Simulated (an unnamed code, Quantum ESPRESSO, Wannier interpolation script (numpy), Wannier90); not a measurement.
# AlFe3: Hall conductivities by two programs, part 2 of 2

Aim: run one cell of AlFe3 through two programs and see how far the Hall conductivities agree.

unnamed code, and Quantum ESPRESSO with Wannier90; PBE, plane waves, spinors with spin–orbit coupling; Wannier interpolation.

So far, Hall vector (S/cm): step 4 (sums over the zone) -345.

## Step 6: States on the Wannier mesh

Level of this step: PBE plane-wave DFT on spinors with spin-orbit coupling, PseudoDojo norm-conserving fully relativistic potentials (Quantum ESPRESSO).

This interface needs every point of a uniform mesh, without symmetry, and many empty states for the outer window.

The input, nscf.in:

```
&control
  calculation = 'nscf', prefix = 'w', outdir = './tmp', pseudo_dir = './pseudo', verbosity = 'low'
/
&system
  ibrav = 0, nat = 4, ntyp = 2
  ecutwfc = 77
  occupations = 'smearing', smearing = 'fd', degauss = 0.003675
  nbnd = 150
  noncolin = .true., lspinorb = .true.
  starting_magnetization(2) = 0.262, angle1(2) = 54.7356, angle2(2) = 45.0000
  nosym = .true., noinv = .true.
/
&electrons
  conv_thr = 1e-09, mixing_beta = 0.4, mixing_mode = 'plain', electron_maxstep = 100, diago_full_acc = .true.
/
CELL_PARAMETERS angstrom
 0.00000000 2.88714215 2.88714215
 2.88714215 0.00000000 2.88714215
 2.88714215 2.88714215 0.00000000
ATOMIC_SPECIES
 Al 1.0 Al.upf
 Fe 1.0 Fe.upf
ATOMIC_POSITIONS crystal
 Al 0.00000000 0.00000000 0.00000000
 Fe 0.50000000 0.50000000 0.50000000
 Fe 0.25000000 0.25000000 0.25000000
 Fe 0.75000000 0.75000000 0.75000000
K_POINTS crystal
64
 0.0000000000 0.0000000000 0.0000000000 0.01562500
 0.0000000000 0.0000000000 0.2500000000 0.01562500
 0.0000000000 0.0000000000 0.5000000000 0.01562500
 ... (the rest of the uniform mesh)
```

Run with:

```
> OMP_NUM_THREADS=1 mpirun -n 8 pw.x -nk 8 -in nscf.in > nscf.out
```

The log of the run:

```text
[excerpt: banner, timings and solver notes left out]
[banner, memory and clock lines left out]
     bravais-lattice index     =            0
     lattice parameter (alat)  =       7.7158  a.u.
     unit-cell volume          =     324.8113 (a.u.)^3
     number of atoms/cell      =            4
     number of atomic types    =            2
     number of electrons       =        51.00
     number of Kohn-Sham states=          150
     kinetic-energy cutoff     =      77.0000  Ry
     charge density cutoff     =     308.0000  Ry
[...]
48.4981  48.8072  49.2489  49.2897  49.4533  49.4889  50.5334  51.0466
    51.2908  51.3237  51.5545  51.5850  52.1944  52.3984  54.1528  54.2287
    54.6200  54.6633  54.7368  54.9373  55.7984  55.8261  55.9405  55.9685
    56.4079  56.7153  59.2464  59.3057  59.6047  59.6552  59.9246  60.0759
    60.0761  60.1023  60.4221  60.5170  60.5234  60.8254
     the Fermi energy is    15.7731 ev
     (compare with:    15.8445 eV, computed in scf)
     XML data file, pseudopotentials, collected wavefunctions
```

## Step 7: The interface to Wannier90

Overlaps between neighbouring points give spreads and the position operator; the spin matrices serve the spin current.

The input, pw2wan.in:

```
&inputpp
  outdir = './tmp', prefix = 'w', seedname = 'w'
  write_mmn = .true., write_amn = .true., write_spn = .true., spn_formatted = .true.
/
```

Run with:

```
> OMP_NUM_THREADS=1 mpirun -n 8 pw2wannier90.x -in pw2wan.in > pw2wannier90.out
```

The log of the run:

```text
[excerpt: banner, timings and solver notes left out]
[banner, memory and clock lines left out]
     Reading nscf_save data
     ./tmp/w.save/
     IMPORTANT: XC functional enforced from input :
     Exchange-correlation= PBE
                           (   1   4   3   4   0   0   0)
     Any further DFT definition will be discarded
     Please, verify this is what you really want
     Reading collected, re-writing distributed wavefunctions
      Spin CASE ( non-collinear )
  Wannier mode is: standalone
  -----------------
  *** Reading nnkp
  -----------------
[...]
0.000000    0.000000    0.000000  1  1  1    1.000000
[... cut ...]
  *** Compute  A projections
  Number of local k points =       64
  AMN calculated
  ---------------
  *** Compute  M
  ---------------
  Number of local k points =       64
  MMN calculated
  ------------------
  *** Compute  Spin
  ------------------
  Number of local k points =       64
  SPIN calculated
  *** Orbital terms are not computed
  *** SHC terms are not computed
  ----------------
  *** Write bands
  ----------------
  *** Plot info is not printed
  *** Parity info is not printed
  ------------
  *** Stop pp
  ------------
     Internal routines:
     Internal routines:
```

## Step 8: Subspace and localisation

Wannier90 first disentangles the subspace, then fixes the gauge.

The input, w.win:

```
num_wann = 62
num_bands = 126
exclude_bands = 1-24
dis_win_max = 59.04
dis_froz_max = 18.84
dis_num_iter = 200
dis_conv_tol = 1e-7
dis_mix_ratio = 0.8
num_iter = 200
conv_tol = 1e-6
conv_window = 4
num_print_cycles = 50
guiding_centres = true
spinors = true
spn_formatted = true
write_u_matrices = true
begin projections
f=0.000000,0.000000,0.000000:s;p
f=0.500000,0.500000,0.500000:s;p;d
f=0.250000,0.250000,0.250000:s;p;d
f=0.750000,0.750000,0.750000:s;p;d
end projections
begin unit_cell_cart
ang
 0.00000000 2.88714215 2.88714215
 2.88714215 0.00000000 2.88714215
 2.88714215 2.88714215 0.00000000
end unit_cell_cart
begin atoms_frac
Al 0.00000000 0.00000000 0.00000000
Fe 0.50000000 0.50000000 0.50000000
Fe 0.25000000 0.25000000 0.25000000
Fe 0.75000000 0.75000000 0.75000000
end atoms_frac
mp_grid = 4 4 4
begin kpoints
 0.0000000000 0.0000000000 0.0000000000
 0.0000000000 0.0000000000 0.2500000000
 0.0000000000 0.0000000000 0.5000000000
 ... (the rest of the uniform mesh)
end kpoints
```

Run with:

```
> OMP_NUM_THREADS=1 mpirun -n 8 wannier90.x w > wannier90.out
```

The log of the run:

```text
[excerpt: banners, tables of k-points and intermediate centres left out]
                                    SYSTEM
                                    ------
                              Lattice Vectors (Ang)
                    a_1     0.000000   2.887142   2.887142
                    a_2     2.887142   0.000000   2.887142
                    a_3     2.887142   2.887142   0.000000
                   Unit Cell Volume:      48.13207  (Ang^3)
                        Reciprocal-Space Vectors (Ang^-1)
                    b_1    -1.088132   1.088132   1.088132
[...]
 All done: wannier90 exiting
```

Numbers from this step:

```
gauge-invariant spread : 38.80 Å²
diagonal spread        : 8.62e-4 Å²
off-diagonal spread    : 9.269 Å²
total spread           : 48.07 Å²
```

Interpolated by postw90 (geninterp) along a path through the zone, the model misses the run's bands near the Fermi energy by 10 meV r.m.s. (87 meV at most).

## Step 9: Berry-phase sums

The same sums are made on Wannier90's model.

A script takes Wannier90's subspace and gauge as they are, with no iterations of its own, and reads the exact spin matrices. Pairs of states closer than 0.02 eV are damped in the spin and orbital sums (the key broadening serves the optics alone). Meshes are rounded to multiples of the Wannier mesh, and the results are averaged over the point group, which imposes its zeros and equalities. Vectors are given as (σ_yz, σ_zx, σ_xy). The axis is that of the majority spin, which the programs print as a positive magnetization (up less down electrons); the magnetic moment of electrons points against their spin, so papers that count along it give the other sign.

The input, berry.in:

```
seed = w
model = wannier90
reduce_mesh = true
fermi_energy = 15.84453
temperature = 300
threads = 8
electrons = 27
moments = -0.056 -0.056 -0.056  1.425 1.425 1.425  1.238 1.238 1.238  1.238 1.238 1.238
meshes = 20 20 20  40 40 40  64 64 64
outer_window = 6.01 59.04
frozen_window = 6.01 18.84
broadening = 0.1
plane = -0.5 -0.5 -0.0  1 0 0  0 1 0
plane_points = 61
node_window = 0.2
node_mesh = 10
```

Run with:

```
> python berry.py berry.in
```

The log of the run:

```text
Wannier interpolation of Berry-phase quantities

 bands 126, functions 62, k-points 64 (4 4 4), neighbours 8
 states in the outer window: 113 to 124; frozen: 32 to 38
 subspace: Omega_I = 38.8013 A^2 [...]; least singular value of the projections 2.63e-01; [...]; share on the trial orbitals 0.9751
 total spread 48.0713 A^2
   n      centre (A)                     spread (A^2)
   1   -0.2048   -0.3177   -0.3363     1.0171
   2   -0.2622   -0.1841   -0.3934     1.0167
   3   -0.1550   -0.1280    0.4643     1.0163
   4   -0.2056   -0.1730    0.4304     1.0168
   5    0.5044   -0.0293   -0.0260     1.0155
   6    0.4818   -0.1554   -0.0318     1.0159
[...]
sums are averaged over 12 operations of the point group (6 with time reversal)
 Fermi level of the model for 27 electrons at 300 K: 15.8158 eV (-29 meV from the typed one)
 model ready after 23 s

 anomalous Hall conductivity at the Fermi level (S/cm)
   mesh            T = 0: yz          zx          xy    |  T: yz          zx          xy       seconds   points summed
   20   20   20        -26.0       -26.0       -26.0  |      -297.9      -297.9      -297.9      23.7      8000
   40   40   40       -309.2      -309.2      -309.2  |      -328.5      -328.5      -328.5      22.1      7424
   64   64   64       -342.7      -342.7      -342.7  |      -314.1      -314.1      -314.1      72.7     26688
 mesh 20 20 20: spin Hall z:xy x:yz y:zx       9.2       9.2       9.2; orbital    1832.8    1832.8    1832.8; Nernst  -1.966  -1.966  -1.966
 mesh 40 40 40: spin Hall z:xy x:yz y:zx      15.7      15.7      15.7; orbital    1825.8    1825.8    1825.8; Nernst  -1.883  -1.883  -1.883
 mesh 64 64 64: spin Hall z:xy x:yz y:zx       6.2       6.2       6.2; orbital    1830.0    1830.0    1830.0; Nernst  -1.810  -1.810  -1.810
 largest part removed by the averaging on the shifted mesh 20 20 20 (noise of model and mesh): ahc 59, shc 30, ohc 21

 at the Fermi level, T = 300 K: states below 27.000, density of states 4.114 /eV a cell
 anomalous Nernst conductivity yz zx xy (A/(m K)):    -1.810    -1.810    -1.810
 plasma energies xx yy zz (eV):    4.598    4.598    4.598
 spin moment of the model (muB):    3.704    3.704    3.704
 orbital moment about the atoms (muB):   0.1373   0.1373   0.1373
 spin Hall conductivity ((hbar/e) S/cm); rows current, columns field
   x         0.0      -73.3       73.3
           122.5      -18.4        6.2
          -122.5       -6.2       18.4
   y        18.4     -122.5       -6.2
            73.3        0.0      -73.3
             6.2      122.5      -18.4
   z       -18.4        6.2      122.5
            -6.2       18.4     -122.5
           -73.3       73.3        0.0
 orbital (atom-centred) Hall conductivity ((hbar/e) S/cm); rows current, columns field
   x         0.0        1.1       -1.1
            11.4       -7.0     1830.0
           -11.4    -1830.0        7.0
   y         7.0      -11.4    -1830.0
            -1.1        0.0        1.1
          1830.0       11.4       -7.0
   z        -7.0     1830.0       11.4
         -1830.0        7.0      -11.4
             1.1       -1.1        0.0
[...]
curvature map on 61 x 61 points: largest |Omega| x y z (A^2)     1048.5     1035.8      256.1

 touching points of neighbouring bands within 0.2 eV: 40 found (60 s; the search isn't exhaustive)
    k (fractional)              lower band  E-EF (eV)  Chern number
  -0.3841   0.0143   0.0080       28       0.110 line or unresolved
   0.4787   0.1159  -0.4618       27      -0.133 line or unresolved
   0.4981   0.4447   0.0818       27      -0.075 line or unresolved
   0.0895  -0.4950   0.4531       27      -0.086 line or unresolved
   0.4355  -0.0137   0.1981       27      -0.048 line or unresolved
   0.0134  -0.4172   0.0104       28       0.038 line or unresolved
  -0.0088   0.4389   0.2054       27      -0.048 line or unresolved
  -0.0174   0.2008   0.4338       27      -0.044 line or unresolved
   0.1971  -0.0167   0.4338       27      -0.046 line or unresolved
   0.2071   0.4369  -0.0101       27      -0.040 line or unresolved
  -0.2547   0.0215   0.3394       26      -0.196 line or unresolved
   0.0160  -0.2506   0.3388       26      -0.197 line or unresolved
   0.4463  -0.0645  -0.4717       29      -0.038 line or unresolved
   0.3306   0.0103  -0.2691       26      -0.193 line or unresolved
   0.0134   0.3326  -0.2664       26      -0.194 line or unresolved
  -0.3073   0.1936   0.3958       29       0.187 line or unresolved
   0.4349   0.1962  -0.0101       27      -0.041 line or unresolved
  -0.4654   0.4539  -0.0622       29      -0.035 line or unresolved
  -0.0630   0.4497  -0.4672       29      -0.037 line or unresolved
  -0.0609  -0.4659   0.4542       29      -0.033 line or unresolved
  -0.2751   0.3273   0.0112       26      -0.194 line or unresolved
   0.3983   0.4837  -0.0651       29      -0.040 line or unresolved
   0.4839  -0.0656   0.3991       29      -0.039 line or unresolved
   0.3241  -0.2792   0.0071       26      -0.194 line or unresolved
  -0.4478   0.4352   0.4337       28      -0.064       +1
   0.4338   0.4330  -0.4492       28      -0.063       +1
   0.4359  -0.4468   0.4355       28      -0.066       +1
  -0.0050  -0.4288  -0.4793       29       0.020 line or unresolved
  -0.4273  -0.4774  -0.0036       29       0.021 line or unresolved
  -0.4755  -0.0015  -0.4272       29       0.023 line or unresolved
   0.2523  -0.3084  -0.1235       27      -0.113 line or unresolved
  -0.1400  -0.3383  -0.3380       26       0.182 line or unresolved
  -0.1241  -0.3017   0.2530       27      -0.105 line or unresolved
  -0.3033  -0.1182   0.2568       27      -0.113 line or unresolved
  -0.1109   0.2613  -0.3090       27      -0.130 line or unresolved
   0.2542  -0.1241  -0.2925       27      -0.091 line or unresolved
  -0.1984  -0.4356   0.0097       27      -0.042 line or unresolved
  -0.3937   0.3185   0.3005       27      -0.169 line or unresolved
   0.3103   0.3137  -0.3944       27      -0.169 line or unresolved
  -0.4349  -0.2053   0.0140       27      -0.039 line or unresolved

 done after 236 s
```

The job ended after 3.9 min (8 threads; peak memory 0.94 GiB; 19 min of CPU time).

Counting electrons on the dense mesh moves the Fermi energy by -29 meV from the typed one; the mesh and smearing of the self-consistent run and the miss of the model all enter. All sums of the script use the moved value.

The model follows the run's bands within 1.5 eV of the Fermi energy to 10 meV r.m.s. and 87 meV at worst, inside the 50 and 400 meV that were set as limits.

On the meshes from coarse to fine the Hall conductivity along the spin axis at 300 K reads -516, -569 and -544 S/cm. The last step changes it by about 5 %.

## Step 10: Side by side

Potentials: norm-conserving in the unnamed code, norm-conserving in Quantum ESPRESSO (the same PseudoDojo files). Cutoffs 980 and 1047.6 eV, self-consistent meshes 6×6×6 and 6×6×6, smearing 0.05 and 0.05 eV.

```
                                              quantity  unnamed  Quantum ESPRESSO
          Hall conductivity along the spin axis (S/cm)     -598              -544
     Nernst conductivity along the spin axis (A/(m K))     -3.8             -3.14
miss along the path near the Fermi energy, r.m.s. (eV)  0.01267            0.0102
```

The runs together, line yz. The anomalous Hall conductivity, yz by shift of the Fermi energy, zero at the neutral filling:

| shift of the Fermi energy (eV) | unnamed code (S/cm) | Quantum ESPRESSO (S/cm) |
| --- | --- | --- |
| -1.50 | -251 | -320 |
| -1.25 | 35.2 | 25 |
| -1.00 | -22 | 26.6 |
| -0.75 | -400 | -468 |
| -0.50 | -652 | -651 |
| -0.25 | -225 | -212 |
| 0.00 | -345 | -314 |
| 0.25 | -23.3 | -25.4 |
| 0.50 | -70.7 | -61.5 |
| 0.75 | -39.7 | -3.5 |
| 1.00 | -45 | -46.8 |
| 1.25 | -132 | -70.2 |
| 1.50 | -132 | -287 |

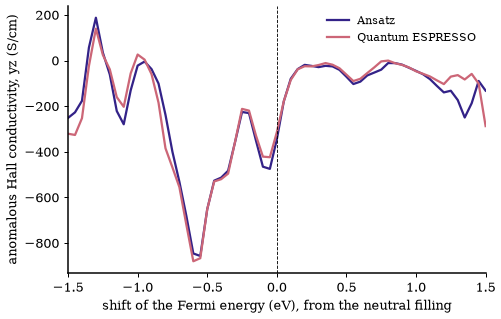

Anomalous Hall conductivity, yz against shift of the Fermi energy.

## Step 11: By hand

The volume an atom is 12.03 Å³, and its cube root, d = 2.29 Å, serves as a length scale. One conductance quantum over that length gives (e²/h)/d = 3.874×10⁻⁵ S / 2.29×10⁻⁸ cm = 1692 S/cm. The computed -544 S/cm is -0.32 of that. For a sample with a resistivity of 50 μΩ cm (σ = 2×10⁴ S/cm, a value assumed for the example) the Hall angle would be -544/20000 = -2.7 %.

## Step 12: What came out

```
Hall conductivity along the spin axis, unnamed          : -598 S/cm
Hall conductivity along the spin axis, Quantum ESPRESSO : -544 S/cm
```

**Reading.** The Hall conductivities, -598 and -544, differ by 9.0 % of the larger. A shift of the Fermi energy by ±0.1 eV moves the largest component of the unnamed-code model between -475 and -79.8 S/cm, so doping, disorder or another functional can change it much. Leaving out the off-diagonal position elements (the tight-binding limit) moves the Hall vector by 0.10 %. The Nernst value follows the slope of the Hall curve: the Mott formula on that slope gives -3.8 A/(m K) against -3.8 from the full integral. Over the scan the two curves (yz) lie furthest apart at a shift of 1.35 eV (-249 against -82.7), which is 19 % of the larger curve's peak. Both models are summed by one script on like meshes, so this tests the states and the Wannier functions, not the sum. The spin operators differ too: projected for the unnamed code, exact for Quantum ESPRESSO. postw90, at 0 K, on coarse meshes and at the typed Fermi energy (+29 meV from the one used above), gives a Hall vector of (-274, -253, -270) S/cm on 20×20×20; sums at 0 K on such meshes scatter, so these are rough checks. From the self-consistent run with spin–orbit coupling to the sums, without any relaxation, topology or separate path step: 111 core-minutes on shared hosts (the first). The self-consistent runs give net moments of 6.42 and 6.41 μB a cell. No headline spin Hall value is taken, since the listed components don't have their spin along these moments. Only the intrinsic part is computed; wherever there are carriers, scattering adds side-jump and skew parts of either sign. The typed magnetic state was kept; it was not shown to be the lowest, and a real sample may order otherwise. The cell comes from a database of computed structures and need not be a phase that has been made.

[Logs and program files are shortened in this print: banners, set-up blocks, solver, clock and traceback lines can be left out without a mark of their own.]

[Logs are printed without paths, hosts, clocks, repeated set-up lines and the standing remarks that a program may print on its own settings, such as how far it seeks lower states.]

[Hosts, paths, dates, database ids (printed as entryN), source tags and the programs' standing remarks are cut or masked in the printed files.]

[Where a cell is said to come from a database of computed structures, the database is the Materials Project.]

[Lattice constants of own cells that a recipe calls measured were typed without a cited source.]

[This study's Quantum ESPRESSO runs used version 7.5.]
